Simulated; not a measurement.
# B_i (void) in MgO (Fm-3m), charge +2

How does the lattice of MgO (Fm-3m) respond to B_i (void) at charge +2, and which states lie at the filling edge? The model is a cell of 54 host atoms with 1 B put in.

Main program and level: unnamed code; plane-wave PAW DFT, r2SCAN; relaxation and single points of a defect supercell at fixed charge in a uniform background.

### 1. Set-up

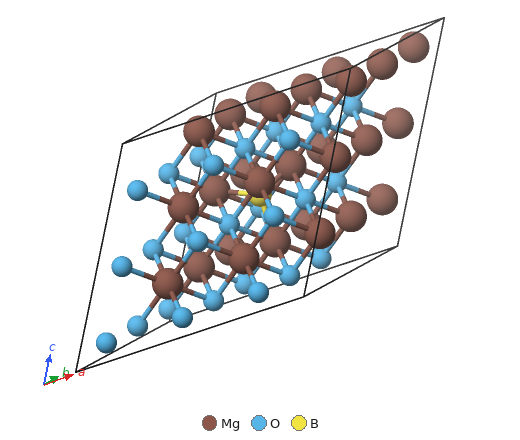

The starting structure, seen slightly off an axis (magnesium brown, oxygen blue, boron yellow). Bonds to atoms that aren't drawn are left out.

The cell holds 55 atoms: 27 Mg, 27 O and 1 B. Its edges and angles: a = 8.925 Å, b = 8.925 Å, c = 8.925 Å, α = 60.0°, β = 60.0°, γ = 60.0°. It derives from MgO (space group Fm-3m). Nearest the centre at fractional (0.250, 0.250, 0.917): B55 at 0.00 Å, Mg25 at 1.82 Å, O2 at 1.82 Å, Mg19 at 1.82 Å, O24 at 1.82 Å, O12 at 1.82 Å, Mg7 at 1.82 Å, Mg29 at 1.82 Å. The cell carries charge +2.

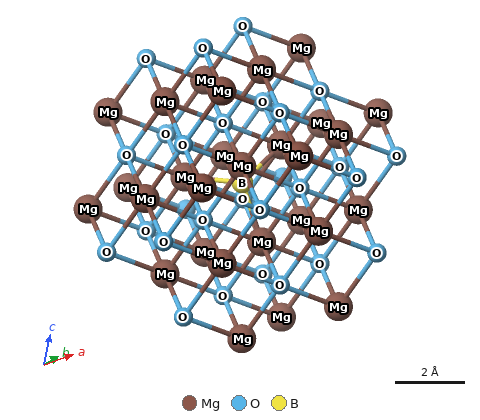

The atoms within 5 Å of the centre.

Known beforehand: the electronic dielectric constant, 3.24, and the static one, 10.37, from a response run on this crystal (DFPT, PBEsol) at that run's own cell.

The cell's shortest repeat is 8.9 Å.

The total moment is held at 1 μB.

### 2. Geometry, r2SCAN

Random displacements of about 0.05 Å break the site symmetry at the start, so that the relaxation can reach a distorted minimum if there is one. Forces are taken at one point at (¼, ¼, ¼). The cell holds 2 electrons fewer than the neutral one, with a uniform background that keeps it neutral on the whole. The electron count is odd, so at least one spin is unpaired; this run locks the moment at 1 μB.

The input, qp2_M1.relax/input.yaml:

```yaml
crystal:
  lattice:
    - [0.0, 6.31124291, 6.31124291]
    - [6.31124291, 0.0, 6.31124291]
    - [6.31124291, 6.31124291, 0.0]
  atoms:
    - { symbol: Mg, position: [0.0, 0.0, 0.0] }
    - { symbol: O, position: [0.16666667, 0.16666667, 0.16666667] }
    - { symbol: Mg, position: [0.0, 0.0, 0.33333333] }
    - { symbol: O, position: [0.16666667, 0.16666667, 0.5] }
    - { symbol: Mg, position: [0.0, 0.0, 0.66666667] }
    - { symbol: O, position: [0.16666667, 0.16666667, 0.83333333] }
    - { symbol: Mg, position: [0.0, 0.33333333, 0.0] }
    - { symbol: O, position: [0.16666667, 0.5, 0.16666667] }
    - { symbol: Mg, position: [0.0, 0.33333333, 0.33333333] }
    - { symbol: O, position: [0.16666667, 0.5, 0.5] }
    - { symbol: Mg, position: [0.0, 0.33333333, 0.66666667] }
    - { symbol: O, position: [0.16666667, 0.5, 0.83333333] }
    - { symbol: Mg, position: [0.0, 0.66666667, 0.0] }
    - { symbol: O, position: [0.16666667, 0.83333333, 0.16666667] }
    - { symbol: Mg, position: [0.0, 0.66666667, 0.33333333] }
    - { symbol: O, position: [0.16666667, 0.83333333, 0.5] }
    - { symbol: Mg, position: [0.0, 0.66666667, 0.66666667] }
    - { symbol: O, position: [0.16666667, 0.83333333, 0.83333333] }
    - { symbol: Mg, position: [0.33333333, 0.0, 0.0] }
    - { symbol: O, position: [0.5, 0.16666667, 0.16666667] }
    - { symbol: Mg, position: [0.33333333, 0.0, 0.33333333] }
    - { symbol: O, position: [0.5, 0.16666667, 0.5] }
    - { symbol: Mg, position: [0.33333333, 0.0, 0.66666667] }
    - { symbol: O, position: [0.5, 0.16666667, 0.83333333] }
    - { symbol: Mg, position: [0.33333333, 0.33333333, 0.0] }
    - { symbol: O, position: [0.5, 0.5, 0.16666667] }
    - { symbol: Mg, position: [0.33333333, 0.33333333, 0.33333333] }
    - { symbol: O, position: [0.5, 0.5, 0.5] }
    - { symbol: Mg, position: [0.33333333, 0.33333333, 0.66666667] }
    - { symbol: O, position: [0.5, 0.5, 0.83333333] }
    - { symbol: Mg, position: [0.33333333, 0.66666667, 0.0] }
    - { symbol: O, position: [0.5, 0.83333333, 0.16666667] }
    - { symbol: Mg, position: [0.33333333, 0.66666667, 0.33333333] }
    - { symbol: O, position: [0.5, 0.83333333, 0.5] }
    - { symbol: Mg, position: [0.33333333, 0.66666667, 0.66666667] }
    - { symbol: O, position: [0.5, 0.83333333, 0.83333333] }
    - { symbol: Mg, position: [0.66666667, 0.0, 0.0] }
    - { symbol: O, position: [0.83333333, 0.16666667, 0.16666667] }
    - { symbol: Mg, position: [0.66666667, 0.0, 0.33333333] }
    - { symbol: O, position: [0.83333333, 0.16666667, 0.5] }
    - { symbol: Mg, position: [0.66666667, 0.0, 0.66666667] }
    - { symbol: O, position: [0.83333333, 0.16666667, 0.83333333] }
    - { symbol: Mg, position: [0.66666667, 0.33333333, 0.0] }
    - { symbol: O, position: [0.83333333, 0.5, 0.16666667] }
    - { symbol: Mg, position: [0.66666667, 0.33333333, 0.33333333] }
    - { symbol: O, position: [0.83333333, 0.5, 0.5] }
    - { symbol: Mg, position: [0.66666667, 0.33333333, 0.66666667] }
    - { symbol: O, position: [0.83333333, 0.5, 0.83333333] }
    - { symbol: Mg, position: [0.66666667, 0.66666667, 0.0] }
    - { symbol: O, position: [0.83333333, 0.83333333, 0.16666667] }
    - { symbol: Mg, position: [0.66666667, 0.66666667, 0.33333333] }
    - { symbol: O, position: [0.83333333, 0.83333333, 0.5] }
    - { symbol: Mg, position: [0.66666667, 0.66666667, 0.66666667] }
    - { symbol: O, position: [0.83333333, 0.83333333, 0.83333333] }
    - { symbol: B, position: [0.25, 0.25, 0.916667] }
  host:
    repeats: [3, 3, 3]
    atoms:
      - { symbol: Mg, position: [0.0, 0.0, 0.0] }
      - { symbol: O, position: [0.5, 0.5, 0.5] }
total_charge: 2
basis:
  ecutwfc: 500
  xc_grid: 2
hamiltonian:
  xc: r2scan
  pseudopotentials: { kind: paw, paw: { folder: soft_1 } }
kpoints:
  mp_grid: { grid: [1, 1, 1], shift: [0.25, 0.25, 0.25] }
magnetization:
  spin_polarized: true
  initial_magnetization: 1
  spin_locking: { lock_magnetization: hard }
scf:
  occupations: { method: fixed }
  max_iter: 80
output:
  forces: true
  charged_corrections:
    epsilon: 3.24
    static_epsilon: 10.37
    defect_position: [0.25, 0.25, 0.916667]
relax:
  f_tol: 0.02
  max_steps: 80
  random_displacement: { amplitude: 0.05, seed: 2708 }
checkpoint:
  write: "../qp2_M1.relax.run"
  compress: false
  write_wavefunctions: true
  write_every: 100000
```

On the command line:

```console
> dft run input.yaml --threads 4 --pin off --max-ram 7536MiB --backend cpu --events-out ev --progress --plain --runs-dir out
```

Numbers of over 12 decimals in the logs are rounded to 6 here.

Log:

```text
[... repeated set-up lines and file paths are left out, and long positions are rounded to six places ...]
Warning: This run holds its total moment fixed (magnetization.spin_locking.lock_magnetization: hard) and mixes its density by anderson or broyden (scf.mixing.algorithm, typed or taken by auto). [...]
Engine: dft, aarch64-unknown-linux-gnu
Pseudopotentials: kind: paw
Pseudopotential: Mg, paw, valence charge 10, recommended cutoff 500 eV (meta_gga), soft_1/Mg.paw
Pseudopotential: O, paw, valence charge 6, recommended cutoff 500 eV (meta_gga), soft_1/O.paw
Pseudopotential: B, paw, valence charge 3, recommended cutoff 500 eV (meta_gga), soft_1/B.paw
Functional definition: r2SCAN
  parameter k0 = 0.174
  parameter k1 = 0.065
  parameter a1 = 4.9479
  exchange = r2scan_x(k0 = k0, k1 = k1, a1 = a1)
  correlation = r2scan_c
Crystal: 55 atoms, lattice volume = 502.776 Å³
Basis set: ecut = 500 eV, 12675 PW (Γ), exchange–correlation on 144×144×144 points (8 copies of the dense FFT grid, shifted against one another)
Bands: 272, of which v1, the nominal top of the filled ones, is band 217 counted from 1 (216 counted from 0)
Symmetry: 1 space group operations
k-points: 1
Non-local potential: Mg, projectors of the file, l = 0: 3, l = 1: 2, l = 2: 1
Non-local potential: O, projectors of the file, l = 0: 2, l = 1: 2, l = 2: 1
Non-local potential: B, projectors of the file, l = 0: 2, l = 1: 2, l = 2: 1
PAW form: soft (Blöchl's): semilocal exchange-correlation on the pseudo side does not see the compensation charge
PAW frozen core: Mg, regenerated for the run's functional (the file was generated under x = pbe(κ = 0.804, μ = 0.219515), c = pbe(β = 0.066725))
PAW frozen core: O, regenerated for the run's functional (the file was generated under x = pbe(κ = 0.804, μ = 0.219515), c = pbe(β = 0.066725))
PAW frozen core: B, regenerated for the run's functional (the file was generated under x = pbe(κ = 0.804, μ = 0.219515), c = pbe(β = 0.066725))
PAW one-centre angular grid: Mg, 302 points (default); XC on 224 Gauss nodes
PAW one-centre angular grid: O, 302 points (default); XC on 160 Gauss nodes
PAW one-centre angular grid: B, 302 points (default); XC on 223 of its mesh's 2233 points in the sphere
Initial density: superposition of atomic densities (chi_scale 0.1, normalization cell, long waves kept (reshape's long-wave potential 0.05 eV rms))
Starting moments: Σ|m| = 1 μB on 55 of 55 sites
Initial wavefunctions: pseudopotential atomic-orbital guess
Functional: x = r2scan, c = r2scan; τ floored in thin density (d = 2e-4 eV/Å³)
SCF iter   1: F=—  HF=-67606.961639 eV  |F-HF|=—  |Δ(HF+E_count)|=         —  Δρ=5.01e-2 (↑4.44e-2 ↓5.01e-2)  dr2=2.70e1  dr2_τ=5.07e-1  dr2_m=1.92e-1  M=1.000 μB ∫|m|=1.052 μB  β_m=1.20  ethr=3.10e-3  ⟨swp⟩=5.0  Hψ=1570  notcnv=0  defer=106
preconditioner: auto → Resta (q_TF=auto, 2.661 Å⁻¹)  ε∞=3.1  [insulator: Δε(μ)=1.569 eV  Ē_g=16.935 eV  n_scr=168 (ndim 8)  ℏωp=24.4 eV  f_vac=0.000  ε∞_Penn≈3.1]
spin=Collinear: Resta preconditioning applied to the charge; magnetization (m = ρ↑ − ρ↓) channel mixes plain (no charge-response kernel on spin).
SCF iter   2: F=—  HF=-67610.589688 eV  |F-HF|=—  |Δ(HF+E_count)|=    3.63e0  Δρ=3.22e-2 (↑3.22e-2 ↓3.13e-2)  dr2=1.28e1  dr2_τ=9.83e-2  dr2_m=5.61e-3  M=1.000 μB ∫|m|=1.165 μB  β_m=1.20  ethr=3.10e-3  ⟨swp⟩=3.0  Hψ=1020  notcnv=0  defer=104  κ⁻¹=1.0e0(r=1)
SCF iter   3: F=—  HF=-67613.870086 eV  |F-HF|=—  |Δ(HF+E_count)|=    3.28e0  Δρ=1.31e-2 (↑1.24e-2 ↓1.31e-2)  dr2=2.24e0  dr2_τ=3.22e-2  dr2_m=8.55e-3  M=1.000 μB ∫|m|=1.164 μB  β_m=1.20  ethr=2.94e-3  ⟨swp⟩=2.0  Hψ=896  notcnv=0  defer=104  κ⁻¹=1.1e-1(r=2)
SCF iter   4: F=—  HF=-67615.299911 eV  |F-HF|=—  |Δ(HF+E_count)|=    1.43e0  Δρ=5.27e-3 (↑4.92e-3 ↓5.27e-3)  dr2=2.70e-1  dr2_τ=5.62e-3  dr2_m=2.77e-3  M=1.000 μB ∫|m|=1.148 μB  β_m=1.20  ethr=5.18e-4  ⟨swp⟩=2.0  Hψ=940  notcnv=0  defer=105  κ⁻¹=2.0e-2(r=3)
SCF iter   5: F=—  HF=-67615.446882 eV  |F-HF|=—  |Δ(HF+E_count)|=   1.47e-1  Δρ=2.81e-3 (↑2.81e-3 ↓2.55e-3)  dr2=6.76e-2  dr2_τ=1.04e-3  dr2_m=7.07e-4  M=1.000 μB ∫|m|=1.145 μB  β_m=1.20  ethr=6.23e-5  ⟨swp⟩=2.5  Hψ=662  notcnv=0  defer=107  κ⁻¹=2.9e-3(r=4)
SCF iter   6: F=—  HF=-67615.470092 eV  |F-HF|=—  |Δ(HF+E_count)|=   2.32e-2  Δρ=1.11e-3 (↑9.47e-4 ↓1.11e-3)  dr2=1.02e-2  dr2_τ=1.63e-4  dr2_m=4.58e-4  M=1.000 μB ∫|m|=1.150 μB  β_m=1.20  ethr=1.56e-5  ⟨swp⟩=2.0  Hψ=879  notcnv=0  defer=107  κ⁻¹=1.2e-3(r=5)
SCF iter   7: F=—  HF=-67615.477944 eV  |F-HF|=—  |Δ(HF+E_count)|=   7.85e-3  Δρ=4.57e-4 (↑4.57e-4 ↓3.91e-4)  dr2=1.71e-3  dr2_τ=4.50e-5  dr2_m=4.45e-5  M=1.000 μB ∫|m|=1.148 μB  β_m=1.20  ethr=2.35e-6  ⟨swp⟩=2.0  Hψ=874  notcnv=0  defer=107  κ⁻¹=6.6e-5(r=6)
SCF iter   8: F=—  HF=-67615.481114 eV  |F-HF|=—  |Δ(HF+E_count)|=   3.17e-3  Δρ=2.16e-4 (↑2.12e-4 ↓2.16e-4)  dr2=5.38e-4  dr2_τ=1.16e-5  dr2_m=4.24e-6  M=1.000 μB ∫|m|=1.147 μB  β_m=1.20  ethr=3.95e-7  ⟨swp⟩=2.0  Hψ=930  notcnv=0  defer=107  κ⁻¹=1.8e-5(r=7)
SCF iter   9: F=—  HF=-67615.481693 eV  |F-HF|=—  |Δ(HF+E_count)|=   5.79e-4  Δρ=1.12e-4 (↑1.12e-4 ↓1.05e-4)  dr2=9.18e-5  dr2_τ=2.89e-6  dr2_m=1.48e-5  M=1.000 μB ∫|m|=1.147 μB  β_m=1.20  ethr=1.24e-7  ⟨swp⟩=2.0  Hψ=879  notcnv=0  defer=107  κ⁻¹=6.1e-6(r=8)
SCF iter  10: F=—  HF=-67615.481808 eV  |F-HF|=—  |Δ(HF+E_count)|=   1.14e-4  Δρ=8.74e-5 (↑8.74e-5 ↓6.21e-5)  dr2=5.63e-5  dr2_τ=1.41e-6  dr2_m=4.85e-6  M=1.000 μB ∫|m|=1.147 μB  β_m=1.20  ethr=2.12e-8  ⟨swp⟩=2.0  Hψ=824  notcnv=0  defer=107  κ⁻¹=2.9e-6(r=8)
SCF iter  11: F=—  HF=-67615.481843 eV  |F-HF|=—  |Δ(HF+E_count)|=   3.59e-5  Δρ=4.85e-5 (↑4.85e-5 ↓4.36e-5)  dr2=2.11e-5  dr2_τ=5.75e-7  dr2_m=4.54e-7  M=1.000 μB ∫|m|=1.147 μB  β_m=1.20  ethr=1.30e-8  ⟨swp⟩=2.0  Hψ=823  notcnv=0  defer=107  κ⁻¹=5.5e-6(r=8)
SCF iter  12: F=—  HF=-67615.481864 eV  |F-HF|=—  |Δ(HF+E_count)|=   2.04e-5  Δρ=1.76e-5 (↑1.76e-5 ↓1.63e-5)  dr2=2.36e-6  dr2_τ=7.45e-8  dr2_m=1.70e-7  M=1.000 μB ∫|m|=1.147 μB  β_m=1.20  ethr=2.31e-9  ⟨swp⟩=4.0  Hψ=1531  notcnv=0  κ⁻¹=1.0e-5(r=8)
SCF iter  13: F=-67615.481868 eV  HF=-67615.481867 eV  |F-HF|=8.03e-7  |Δ(HF+E_count)|=   2.86e-6  Δρ=9.34e-6 (↑9.34e-6 ↓8.05e-6)  dr2=6.92e-7  dr2_τ=1.83e-8  dr2_m=4.32e-8  M=1.000 μB ∫|m|=1.147 μB  ethr=5.45e-10  ⟨swp⟩=3.0  Hψ=1130  notcnv=0
SCF 1 converged in 13 iterations: F = -67615.481868 eV  dr2 = 6.92e-7
  greatest PAW one-centre occupation: 1.000 electrons in one spin orbital (limit 2), on the Mg atom at site 28 (counted from 0), in its partial waves of l = 0
[...]
relax step  14: F+E_penalty+E_count = -67625.16816516 eV  Δ(F+E_penalty+E_count) = +4.176e-4 eV  max|allowed force component| = 1.401e-1 eV/Å  Δτ_max = 0.0114 Å  (8 SCF iters, rejected (line search))
SCF iter   1: F=—  HF=-67625.168468 eV  |F-HF|=—  |Δ(HF+E_count)|=         —  Δρ=2.93e-4 (↑2.93e-4 ↓2.66e-4)  dr2=5.60e-4  dr2_τ=8.95e-4  dr2_m=1.05e-4  M=1.000 μB ∫|m|=1.114 μB  β_m=1.20  ethr=1.17e-6  ⟨swp⟩=5.0  Hψ=1208  notcnv=0  defer=107
SCF iter   2: F=—  HF=-67625.168717 eV  |F-HF|=—  |Δ(HF+E_count)|=   2.48e-4  Δρ=1.76e-4 (↑1.76e-4 ↓1.71e-4)  dr2=2.95e-4  dr2_τ=6.15e-6  dr2_m=1.75e-6  M=1.000 μB ∫|m|=1.114 μB  β_m=1.20  ethr=1.29e-7  ⟨swp⟩=2.0  Hψ=909  notcnv=0  defer=107  κ⁻¹=1.0e0(r=1)
SCF iter   3: F=—  HF=-67625.168756 eV  |F-HF|=—  |Δ(HF+E_count)|=   3.99e-5  Δρ=1.14e-4 (↑1.14e-4 ↓1.13e-4)  dr2=1.30e-4  dr2_τ=2.47e-6  dr2_m=1.81e-7  M=1.000 μB ∫|m|=1.114 μB  β_m=1.20  ethr=6.81e-8  ⟨swp⟩=2.0  Hψ=777  notcnv=0  defer=96  κ⁻¹=3.6e-2(r=2)
SCF iter   4: F=—  HF=-67625.168790 eV  |F-HF|=—  |Δ(HF+E_count)|=   3.32e-5  Δρ=2.54e-5 (↑2.10e-5 ↓2.54e-5)  dr2=6.29e-6  dr2_τ=1.20e-7  dr2_m=2.99e-7  M=1.000 μB ∫|m|=1.114 μB  β_m=1.20  ethr=2.99e-8  ⟨swp⟩=2.0  Hψ=881  notcnv=0  defer=96  κ⁻¹=4.1e-3(r=3)
SCF iter   5: F=—  HF=-67625.169380 eV  |F-HF|=—  |Δ(HF+E_count)|=   5.90e-4  Δρ=1.25e-5 (↑1.25e-5 ↓1.24e-5)  dr2=1.81e-6  dr2_τ=2.59e-8  dr2_m=2.12e-8  M=1.000 μB ∫|m|=1.114 μB  β_m=1.20  ethr=1.45e-9  ⟨swp⟩=2.5  Hψ=882  notcnv=0  defer=96  κ⁻¹=1.2e-3(r=4)
SCF iter   6: F=—  HF=-67625.169380 eV  |F-HF|=—  |Δ(HF+E_count)|=   5.56e-7  Δρ=6.86e-6 (↑6.68e-6 ↓6.86e-6)  dr2=4.87e-7  dr2_τ=7.91e-9  dr2_m=6.31e-9  M=1.000 μB ∫|m|=1.114 μB  β_m=1.20  ethr=4.19e-10  ⟨swp⟩=2.0  Hψ=827  notcnv=0  defer=96  κ⁻¹=2.2e-4(r=5)
SCF iter   7: F=-67625.169380 eV  HF=-67625.169380 eV  |F-HF|=3.24e-8  |Δ(HF+E_count)|=   1.98e-7  Δρ=3.09e-6 (↑3.09e-6 ↓2.90e-6)  dr2=9.09e-8  dr2_τ=1.95e-9  dr2_m=3.99e-10  M=1.000 μB ∫|m|=1.114 μB  ethr=2.31e-11  ⟨swp⟩=2.0  Hψ=1775  notcnv=0
SCF 15 converged in 7 iterations: F = -67625.169380 eV  dr2 = 9.09e-8
relax step  15: F+E_penalty+E_count = -67625.16938035 eV  Δ(F+E_penalty+E_count) = -7.976e-4 eV  max|allowed force component| = 1.777e-2 eV/Å  Δτ_max = 0.0055 Å  (7 SCF iters, accepted)
NSCF: frozen V_eff on 1 k-points
the band table was solved once a step of the walk had ended and its energy, with any forces and stress, was formed, with the checks that follow a solve (2253 applications of the Hamiltonian). They found nothing against the state; [...]
iter 1 solved again at ethr=2.10e-11 eV; its pass at ethr=3.10e-3 eV (dr2=9.10e-8 eV) is discarded
SCF iter   1: F=—  HF=-67625.169380 eV  |F-HF|=—  |Δ(HF+E_count)|=         —  Δρ=3.09e-6 (↑3.09e-6 ↓2.90e-6)  dr2=9.09e-8  dr2_τ=1.94e-9  dr2_m=3.99e-10  M=1.000 μB ∫|m|=1.114 μB  β_m=1.20  ethr=2.10e-11  ⟨swp⟩=1.0  Hψ=1510  notcnv=0
SCF iter   2: F=-67625.169380 eV  HF=-67625.169380 eV  |F-HF|=2.43e-8  |Δ(HF+E_count)|=   1.86e-8  Δρ=2.17e-6 (↑2.15e-6 ↓2.17e-6)  dr2=4.91e-8  dr2_τ=9.66e-10  dr2_m=1.73e-11  M=1.000 μB ∫|m|=1.114 μB  ethr=2.10e-11  ⟨swp⟩=3.0  Hψ=1163  notcnv=0
SCF 16 converged in 2 iterations: F = -67625.169380 eV  dr2 = 4.91e-8
NSCF: frozen V_eff on 1 k-points
the band table was solved once a step of the walk had ended and its energy, with any forces and stress, was formed, with the checks that follow a solve (1592 applications of the Hamiltonian). They found nothing against the state; [...]
SCF converged after 2 iterations
Stability not checked: this state was not tested for a lower state beside it, because the mixer in use, unlike msr1, does not test its closes by its own steps (another_mixer; see scf.mixing.algorithm and scf.lower_state_search)
Magnetization: 1.0000 μB (217.0000 up, 216.0000 down)
Absolute magnetization: 1.1102 μB (∫|ρ↑−ρ↓|, with the PAW one-centre terms)
Spin contamination: 0.0050 ħ² per cell (⟨S²⟩ above its minimum at these occupations)
Per-site moments (μB) at R_I (Å): [(5.944891702880039e-5, 0.842094), (0.121520, 0.827565), (0.00161742, 0.827565), [... 52 left out ...]
Free energy (F): -67625.169380 eV
Harris-Foulkes:  -67625.169380 eV  (|F-HF|=2.43e-8)
Internal energy: -67625.169380 eV  (E = F + TS)
E sigma→0 (E₀):  -67625.169380 eV
Fermi energy:    11.647925 (↑ 11.647925, ↓ 7.829541) eV
--- Per-component energies (eV) ---
  E_band       = -8373.925684
  E_kinetic    = 6645.160614
  E_local      = -45854.190157  (includes V_loc(G=0)·N_el)
  E_nonlocal   = 6666.175202
  E_hartree    = 15284.630301
  E_xc         = -2683.007344
  E_vxc        = -3861.183737  (∫ρ·V_xc dr)
  E_paw        = -12747.480300  (= ΣΔE_a)
  E_vpaw       = -2785.402774  (= ΣTr[D̂ρ^β])
  E_aug_tail   = 0.007214  (compensation charges beyond the density's cutoff)
  E_vtau       = 246.247823  (kinetic-family band-sum trace: ∫τ·v_τ [+ j·A + Jᵃ·Aᵃ] dr)
  E_ewald      = -34934.876439
  E_core_change = -1.588470  (= ΣΔE_core)
  E_smearing   = -0.000000  (= −TS)
  E_closure    = -0.000000  (closes the sum)
  E_deformation_potential = 37.216748  (in the stress; not in F)
  Σ components = -67625.169380   (vs F -67625.169380, Δ=0.00e0)
--- Forces (eV/Å), atoms counted from 1 ---
  atom   1  Mg    -0.00626781     0.00171399    -0.01269092
  atom   2  O      0.00398161    -0.00224615     0.00098803
  [... 3 atoms left out ...]
  atom   6  O     -0.00400771     0.00095268    -0.00145923
  atom   7  Mg     0.00054933    -0.00315026     0.00227393
  atom   8  O     -0.00528276     0.00615950     0.00155188
  [... 3 atoms left out ...]
  atom  12  O      0.00505276     0.00930172    -0.01211481
  [... 6 atoms left out ...]
  atom  19  Mg    -0.00198885    -0.00051901    -0.00624142
  [... 4 atoms left out ...]
  atom  24  O     -0.01397809     0.01313063     0.00590418
  atom  25  Mg     0.00684929    -0.00233449     0.00260247
  [... 3 atoms left out ...]
  atom  29  Mg    -0.00856821    -0.00851584    -0.00417340
  [... 25 atoms left out ...]
  atom  55  B      0.01015832     0.00100607     0.01736758
  max |Σ_I F_I| component: 2.70e-2 eV/Å
--- Charged-cell corrections in eV (Makov–Payne, q = +2.000 e, ε = 10.370) ---
  F (periodic)     = -67625.169380  (uncorrected; the corrections below are reported, never added to it)
  E_corr1          = +1.008752  (monopole, q²α_M/2εL)
  F Makov-Payne    = -67624.160628  (F + E_corr1; no measured alignment; for a localised charge, not one spread in a band: unchecked)
  no potential alignment in this run, which stands beside a crystal: run the host's input off dft write-host-input, and read the two finished runs by dft place-levels (neither reads a slab, a wire or a sheet, whose cell leaves a vacuum)
--- Band table (eV) ---
  k-point 0 ↑: bands = ["-67.3007", "-67.2152", "-67.2125", "-67.2118", [... 264 left out ...] "21.4281", "21.4753", "21.4934", "21.5830"]
  k-point 0 ↓: bands = ["-67.3004", "-67.2151", "-67.2124", "-67.2113", [... 264 left out ...] "21.4384", "21.5052", "21.5167", "21.6074"]
--- Relaxed structure (15 steps of the walk, 12 accepted, 0 SCFs on fresh bases) ---
  F+E_penalty+E_count = -67625.16938035 eV   max|allowed force component| = 1.777e-2 eV/Å
  atoms:
    - { symbol: Mg, position: [-0.005653, -0.006211, 0.007751] }
    - { symbol: O, position: [0.155239, 0.154159, 0.201706] }
    [... 3 atoms left out ...]
    - { symbol: O, position: [0.189640, 0.189782, 0.820663] }
    - { symbol: Mg, position: [-0.023435, 0.333285, 0.022768] }
    - { symbol: O, position: [0.164160, 0.501297, 0.165727] }
    [... 3 atoms left out ...]
    - { symbol: O, position: [0.190042, 0.469063, 0.817594] }
    [... 6 atoms left out ...]
    - { symbol: Mg, position: [0.333802, -0.023391, 0.022616] }
    [... 4 atoms left out ...]
    - { symbol: O, position: [0.468152, 0.189986, 0.818782] }
    - { symbol: Mg, position: [0.334674, 0.333739, 0.022738] }
    [... 3 atoms left out ...]
    - { symbol: Mg, position: [0.358620, 0.358259, 0.591769] }
    [... 25 atoms left out ...]
    - { symbol: B, position: [0.266237, 0.267036, 0.868788] }
```

Elapsed: 6.9 min, on 4 threads of Arm Neoverse V1, shared host; peak memory 2.5 GiB.

[end of part 1 of 2]

[Logs are printed without paths, hosts, clocks, repeated set-up lines and the standing remarks that a program may print on its own settings, such as how far it seeks lower states.]

[Hosts, paths, dates, database ids (printed as entryN), source tags and the programs' standing remarks are cut or masked in the printed files.]

[A defect's name tells the site on which it was built; relaxed atoms can leave that site.]

[For some hosts the program warned that the k-mesh of the response run may be too coarse for force constants and the static dielectric constant; such warnings are not shown here.]
